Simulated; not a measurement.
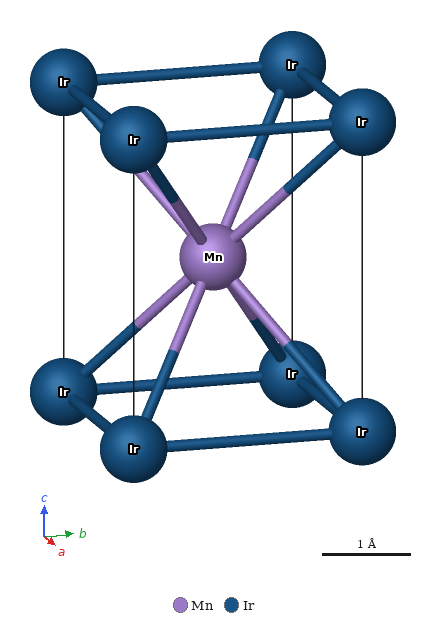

**Figure 1.** The structure (ball-and-stick view of the cell of the calculation, seen slightly off an axis). An atom can appear more than once, as a periodic image. Near neighbours in the periodic cell (some may lie outside the picture): Mn has 8 Ir at 2.65 Å and 4 Mn at 2.73 Å; Ir has 4 Ir at 2.73 Å and 8 Mn at 2.65 Å.

**Single-point calculation, with input and output: MnIr**

- system: MnIr (2 atoms in the cell)
- method: DFT, LDA, PAW with the program's default frozen-core files, scalar-relativistic

The structure derives from an entry of the Crystallography Open Database. It belongs to a series of runs on one base structure; here: spiral at 0.333 of the way from GAMMA to M, PAW files. Figures and captions count atoms from 1; the log counts them from 0 in places.

### Input file
```yaml
crystal:
  lattice:
    - [2.7258966415, 0.0, 0.0]
    - [0.0, 2.7258966415, 0.0]
    - [0.0, 0.0, 3.643]
  atoms:
    - { symbol: Mn, position: [0.5, 0.5, 0.5], spin: 1.4, spin_axis: [1.0, 0.0, 0.0] }
    - { symbol: Ir, position: [0.0, 0.0, 0.0] }
magnetization:
  noncollinear: true
  spin_spiral: { q: [0.1666666667, 0.1666666667, 0.0] }
kpoints:
  mp_grid: { grid: [12, 12, 9] }
scf:
  occupations: { method: fermi_dirac, width: 0.03 }
  lower_state_search: "off"
hamiltonian:
  xc: lda
  pseudopotentials: { kind: paw }
output:
  eigenvalues: false
```

Run as:
```bash
dft run input.yaml --threads 2 --pin off --max-ram 5120MiB --backend cpu --events-out ev --progress --plain --runs-dir out
```

### What the program printed
```
settings of this run that can trade accuracy for cost: output.eigenvalues: false. Do not mix this run's numbers with those of runs without the same settings; the input reference describes each key
Engine: dft, aarch64-unknown-linux-gnu
Pseudopotentials: kind: paw
Pseudopotential: Mn, paw, valence charge 15, recommended cutoff 420 eV (normal), Mn.paw
Pseudopotential: Ir, paw, valence charge 17, recommended cutoff 420 eV (normal), Ir.paw
Functional definition: SPW92
  exchange = slater_x
  correlation = pw_c
Crystal: 2 atoms, lattice volume = 27.069 Å³
Basis set: ecut = 420 eV, 537 PW (Γ)
Bands: 40, of which v1, the nominal top of the filled ones, is band 32 counted from 1 (31 counted from 0)
Symmetry: 4 space group operations
k-points: 215 of 1296
Spin spiral: q = (0.1666666667, 0.1666666667, 0) of the reciprocal vectors; moments are told in the frame that turns with it, a site's in that at the site
Non-local potential: Mn, projectors of the file, l = 0: 3, l = 1: 2, l = 2: 3, l = 3: 1
Non-local potential: Ir, projectors of the file, l = 0: 3, l = 1: 2, l = 2: 2, l = 3: 1
PAW form: soft (Blöchl's): semilocal exchange-correlation on the pseudo side does not see the compensation charge
PAW frozen core: Mn, regenerated for the run's functional, and the local potential with it (the file was generated under x = pbe(κ = 0.804, μ = 0.2195149727645171), c = pbe(β = 0.06672455060314922))
PAW frozen core: Ir, regenerated for the run's functional, and the local potential with it (the file was generated under x = pbe(κ = 0.804, μ = 0.2195149727645171), c = pbe(β = 0.06672455060314922))
PAW one-centre angular grid: Mn, 590 points (default); XC on 64 Gauss nodes
PAW one-centre angular grid: Ir, 590 points (default); XC on 64 Gauss nodes
Initial density: superposition of atomic densities (chi_scale 0.1, normalization cell)
Starting moments: Σ|m| = 1.4 μB on 1 of 2 sites
Initial wavefunctions: pseudopotential atomic-orbital guess
Functional: x = slater, c = lda
SCF iter   1: F=—  HF=-15505.080628 eV  |F-HF|=—  |Δ(HF+E_count)|=         —  Δρ=6.96e-2  dr2=1.88e0  dr2_m=3.63e-2  ethr=3.10e-3  |M|=1.13e0 ∫|m|=1.30e0 μB  |m|>n=0.0e0 m-floor=0.0e0 τ_xc=2.4e-18  β_m=0.30  ⟨swp⟩=6.2  Hψ=34666  notcnv=0  defer=1
preconditioner: auto → none  [metal: Δε(μ)=0.002 eV  Ē_g=5.164 eV  σ=0.030 eV  W_gap=0.02  n_scr=6 (ndim 8)  ℏωp=28.5 eV  f_vac=0.000  D(μ)=1.95/eV (n_scr^D=20)]
SCF iter   2: F=—  HF=-15505.140411 eV  |F-HF|=—  |Δ(HF+E_count)|=   5.98e-2  Δρ=1.30e-1  dr2=5.73e0  dr2_m=1.49e-2  ethr=3.10e-3  |M|=1.30e0 ∫|m|=1.41e0 μB  |m|>n=0.0e0 m-floor=0.0e0 τ_xc=1.8e-18  β_m=1.00  ⟨swp⟩=2.0  Hψ=15268  notcnv=0  defer=255
SCF iter   3: F=—  HF=-15504.869461 eV  |F-HF|=—  |Δ(HF+E_count)|=   2.71e-1  Δρ=8.92e-2  dr2=2.96e0  dr2_m=9.10e-3  ethr=3.10e-3  |M|=1.25e0 ∫|m|=1.44e0 μB  |m|>n=0.0e0 m-floor=0.0e0 τ_xc=1.9e-18  β_m=1.00  ⟨swp⟩=3.4  Hψ=16213  notcnv=0  defer=230
SCF iter   4: F=—  HF=-15504.685725 eV  |F-HF|=—  |Δ(HF+E_count)|=   1.84e-1  Δρ=1.70e-2  dr2=8.14e-2  dr2_m=1.21e-2  ethr=3.10e-3  |M|=1.32e0 ∫|m|=1.50e0 μB  |m|>n=0.0e0 m-floor=0.0e0 τ_xc=1.8e-18  β_m=1.00  ⟨swp⟩=3.0  Hψ=12352  notcnv=0  defer=239
SCF iter   5: F=—  HF=-15504.691395 eV  |F-HF|=—  |Δ(HF+E_count)|=   5.67e-3  Δρ=2.79e-2  dr2=2.63e-1  dr2_m=4.48e-3  ethr=2.54e-4  |M|=1.36e0 ∫|m|=1.56e0 μB  |m|>n=0.0e0 m-floor=0.0e0 τ_xc=2.0e-18  β_m=1.00  ⟨swp⟩=2.9  Hψ=14642  notcnv=0  defer=239
SCF iter   6: F=—  HF=-15504.678338 eV  |F-HF|=—  |Δ(HF+E_count)|=   1.31e-2  Δρ=6.55e-3  dr2=1.20e-3  dr2_m=3.05e-3  ethr=2.54e-4  |M|=1.40e0 ∫|m|=1.59e0 μB  |m|>n=0.0e0 m-floor=0.0e0 τ_xc=2.0e-18  β_m=1.00  ⟨swp⟩=3.0  Hψ=12384  notcnv=0  defer=237
SCF iter   7: F=—  HF=-15504.680807 eV  |F-HF|=—  |Δ(HF+E_count)|=   2.47e-3  Δρ=5.09e-3  dr2=4.76e-4  dr2_m=1.93e-3  ethr=3.76e-6  |M|=1.43e0 ∫|m|=1.63e0 μB  |m|>n=0.0e0 m-floor=0.0e0 τ_xc=2.1e-18  β_m=1.00  ⟨swp⟩=2.1  Hψ=12821  notcnv=0  defer=235
SCF iter   8: F=—  HF=-15504.683329 eV  |F-HF|=—  |Δ(HF+E_count)|=   2.52e-3  Δρ=4.37e-3  dr2=3.29e-5  dr2_m=1.45e-3  ethr=1.49e-6  |M|=1.46e0 ∫|m|=1.66e0 μB  |m|>n=0.0e0 m-floor=0.0e0 τ_xc=2.3e-18  β_m=0.30  ⟨swp⟩=2.0  Hψ=12998  notcnv=0  defer=235
Mixer restart at iter 8: flushing history
spin-set hold released at iteration 8 (site moments contracting): the magnetisation degrees of freedom join the quasi-Newton model from the next iteration; the mixer history was flushed
SCF iter   9: F=—  HF=-15504.686811 eV  |F-HF|=—  |Δ(HF+E_count)|=   3.48e-3  Δρ=6.56e-3  dr2=2.43e-4  dr2_m=2.87e-3  ethr=1.03e-7  |M|=1.48e0 ∫|m|=1.69e0 μB  |m|>n=0.0e0 m-floor=0.0e0 τ_xc=2.4e-18  β_m=0.65  ⟨swp⟩=2.6  Hψ=15897  notcnv=0  defer=235
SCF iter  10: F=—  HF=-15504.691996 eV  |F-HF|=—  |Δ(HF+E_count)|=   5.19e-3  Δρ=9.35e-3  dr2=1.64e-2  dr2_m=5.55e-3  ethr=1.03e-7  |M|=1.53e0 ∫|m|=1.74e0 μB  |m|>n=0.0e0 m-floor=0.0e0 τ_xc=2.5e-18  β_m=0.66  ⟨swp⟩=3.1  Hψ=20767  notcnv=0  defer=235  recentre
SCF iter  11: F=—  HF=-15504.692104 eV  |F-HF|=—  |Δ(HF+E_count)|=   1.09e-4  Δρ=9.28e-3  dr2=1.74e-3  dr2_m=5.46e-3  ethr=1.03e-7  |M|=1.54e0 ∫|m|=1.76e0 μB  |m|>n=0.0e0 m-floor=0.0e0 τ_xc=2.6e-18  β_m=0.13  ⟨swp⟩=3.1  Hψ=19963  notcnv=0  defer=235
SCF iter  12: F=—  HF=-15504.691891 eV  |F-HF|=—  |Δ(HF+E_count)|=   2.13e-4  Δρ=5.43e-3  dr2=8.58e-5  dr2_m=1.97e-3  ethr=1.03e-7  |M|=1.58e0 ∫|m|=1.81e0 μB  |m|>n=0.0e0 m-floor=0.0e0 τ_xc=2.7e-18  β_m=0.06  ⟨swp⟩=2.5  Hψ=16546  notcnv=0  defer=235
SCF iter  13: F=—  HF=-15504.694383 eV  |F-HF|=—  |Δ(HF+E_count)|=   2.49e-3  Δρ=4.03e-3  dr2=3.02e-4  dr2_m=1.11e-3  ethr=1.03e-7  |M|=1.64e0 ∫|m|=1.87e0 μB  |m|>n=0.0e0 m-floor=0.0e0 τ_xc=3.0e-18  β_m=0.32  ⟨swp⟩=3.0  Hψ=20101  notcnv=0  defer=235
SCF iter  14: F=—  HF=-15504.701534 eV  |F-HF|=—  |Δ(HF+E_count)|=   7.15e-3  Δρ=3.61e-3  dr2=1.64e-4  dr2_m=8.32e-4  ethr=1.03e-7  |M|=1.92e0 ∫|m|=2.19e0 μB  |m|>n=0.0e0 m-floor=0.0e0 τ_xc=4.3e-18  β_m=0.73  ⟨swp⟩=3.9  Hψ=26202  notcnv=0  defer=244
SCF iter  15: F=—  HF=-15504.702185 eV  |F-HF|=—  |Δ(HF+E_count)|=   6.51e-4  Δρ=2.10e-3  dr2=1.62e-4  dr2_m=2.83e-4  ethr=1.03e-7  |M|=1.94e0 ∫|m|=2.21e0 μB  |m|>n=0.0e0 m-floor=0.0e0 τ_xc=4.4e-18  β_m=0.86  ⟨swp⟩=2.0  Hψ=16400  notcnv=0  defer=242
SCF iter  16: F=—  HF=-15504.702611 eV  |F-HF|=—  |Δ(HF+E_count)|=   4.27e-4  Δρ=6.86e-4  dr2=5.12e-5  dr2_m=2.98e-5  ethr=1.03e-7  |M|=2.03e0 ∫|m|=2.30e0 μB  |m|>n=0.0e0 m-floor=0.0e0 τ_xc=4.9e-18  β_m=0.75  ⟨swp⟩=3.0  Hψ=23283  notcnv=0  defer=242
SCF iter  17: F=—  HF=-15504.702605 eV  |F-HF|=—  |Δ(HF+E_count)|=   6.62e-6  Δρ=3.51e-4  dr2=1.18e-6  dr2_m=7.74e-6  ethr=1.03e-7  |M|=2.03e0 ∫|m|=2.31e0 μB  |m|>n=0.0e0 m-floor=0.0e0 τ_xc=5.0e-18  β_m=0.87  ⟨swp⟩=2.1  Hψ=14025  notcnv=0  defer=242
SCF iter  18: F=—  HF=-15504.702611 eV  |F-HF|=—  |Δ(HF+E_count)|=   6.61e-6  Δρ=1.59e-4  dr2=8.84e-6  dr2_m=2.22e-7  ethr=3.70e-9  |M|=2.02e0 ∫|m|=2.30e0 μB  |m|>n=0.0e0 m-floor=0.0e0 τ_xc=4.9e-18  β_m=0.84  ⟨swp⟩=2.5  Hψ=15350  notcnv=0  defer=242
SCF iter  19: F=—  HF=-15504.702611 eV  |F-HF|=—  |Δ(HF+E_count)|=   9.35e-8  Δρ=1.54e-4  dr2=8.61e-6  dr2_m=2.21e-7  ethr=3.70e-9  |M|=2.02e0 ∫|m|=2.29e0 μB  |m|>n=0.0e0 m-floor=0.0e0 τ_xc=5.0e-18  β_m=0.56  ⟨swp⟩=2.1  Hψ=14713  notcnv=0  defer=242
SCF iter  20: F=—  HF=-15504.702611 eV  |F-HF|=—  |Δ(HF+E_count)|=   4.07e-7  Δρ=6.41e-5  dr2=1.41e-6  dr2_m=4.43e-8  ethr=3.70e-9  |M|=2.02e0 ∫|m|=2.29e0 μB  |m|>n=0.0e0 m-floor=0.0e0 τ_xc=5.0e-18  β_m=0.67  ⟨swp⟩=1.9  Hψ=9157  notcnv=0  defer=242
SCF iter  21: F=—  HF=-15504.702611 eV  |F-HF|=—  |Δ(HF+E_count)|=   7.31e-8  Δρ=1.78e-5  dr2=1.14e-7  dr2_m=1.75e-9  ethr=3.70e-9  |M|=2.02e0 ∫|m|=2.30e0 μB  |m|>n=0.0e0 m-floor=0.0e0 τ_xc=4.9e-18  β_m=0.70  ⟨swp⟩=1.3  Hψ=8443  notcnv=0  defer=242
SCF iter  22: F=-15504.702611 eV  HF=-15504.702611 eV  |F-HF|=1.34e-9  |Δ(HF+E_count)|=   7.55e-9  Δρ=2.47e-6  dr2=1.28e-9  dr2_m=1.50e-10  ethr=3.13e-10  |M|=2.02e0 ∫|m|=2.30e0 μB  |m|>n=0.0e0 m-floor=0.0e0 τ_xc=4.9e-18  ⟨swp⟩=2.2  Hψ=16346  notcnv=0
SCF 1 converged in 22 iterations: F = -15504.702611 eV  dr2 = 1.28e-9
  greatest PAW one-centre occupation: 1.000 electrons in one spin orbital (limit 2), on the Mn atom at site 0 (counted from 0), in its partial waves of l = 0
```

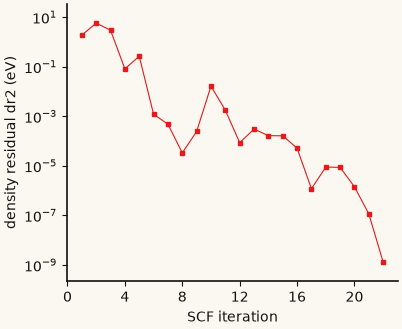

**Figure 2.** Convergence of the self-consistent field: density residual dr2 against the SCF iteration. The residual falls unevenly and jumps up by a factor of two or more 6 times on the way down.

```
SCF converged after 22 iterations
Magnetization: |M| = 2.0187 μB,  M = (+2.0187, -0.0000, +0.0000) μB
Absolute magnetization: 2.3024 μB (∫|m|, with the PAW one-centre terms)
  site 0: m = (+2.0799, -0.0000, +0.0000) μB, |m| = 2.0799 μB  (R = 1.09 Å)
  site 1: m = (-0.0365, -0.0000, +0.0000) μB, |m| = 0.0365 μB  (R = 1.09 Å)
Free energy (F): -15504.702611 eV
Harris-Foulkes:  -15504.702611 eV  (|F-HF|=1.34e-9)
Internal energy: -15504.694811 eV  (E = F + TS)
E sigma→0 (E₀):  -15504.698711 eV
Entropy (-TS):   -0.007799 eV (-3.900 meV/atom)
Fermi energy:    20.787441 eV
--- Per-component energies (eV) ---
  E_band       = -305.904823
  E_kinetic    = 925.992306
  E_local      = -2835.323686  (includes V_loc(G=0)·N_el)
  E_nonlocal   = 324.386033
  E_hartree    = 1129.310274
  E_xc         = -379.260946
  E_vxc        = -445.093664  (∫ρ·V_xc dr)
  E_paw        = -10194.114896  (= ΣΔE_a)
  E_vpaw       = -534.484484  (= ΣTr[D̂ρ^β])
  E_aug_tail   = 0.000027  (compensation charges beyond the density's cutoff)
  E_ewald      = -4476.479480
  E_core_change = 0.795555  (= ΣΔE_core)
  E_smearing   = -0.007799  (= −TS)
  E_closure    = 0.000000  (closes the sum)
  Σ components = -15504.702611   (vs F -15504.702611, Δ=0.00e0)
settings of this run that can trade accuracy for cost: output.eigenvalues: false. Do not mix this run's numbers with those of runs without the same settings; the input reference describes each key
```

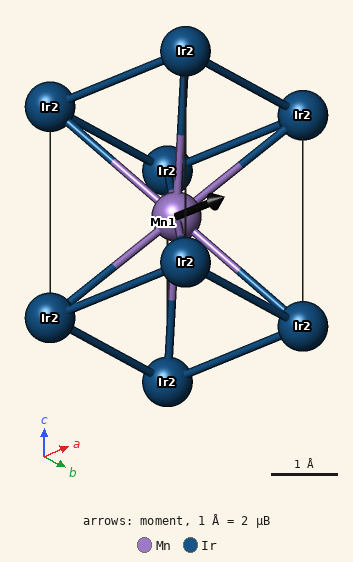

**Figure 3.** Magnetic moments of the sites as black arrows (ball-and-stick view of the cell of the calculation, seen at an oblique angle; atoms are numbered from 1 in the order of the input); small moments hardly show. Site moments: Mn1 (1.95 μB). They are counted near the atoms and needn't add up to the moment of the cell.

### Key numbers

| quantity | value |
| --- | --- |
| outcome | converged |
| space group (tolerance 0.01 Å) | P4/mmm (123) |
| electrons treated | 32 |
| free energy | −15504.7026 eV |
| Fermi energy | 20.787 eV |
| net moment of the cell | 2.02 μB |
| integrated absolute moment | 2.30 μB |
| hardware | 2 threads of Arm Neoverse V2, 24 GiB of memory available, shared host |
| wall time | 71 s (CPU time 2.4 min) |
| peak memory | 0.65 GiB |
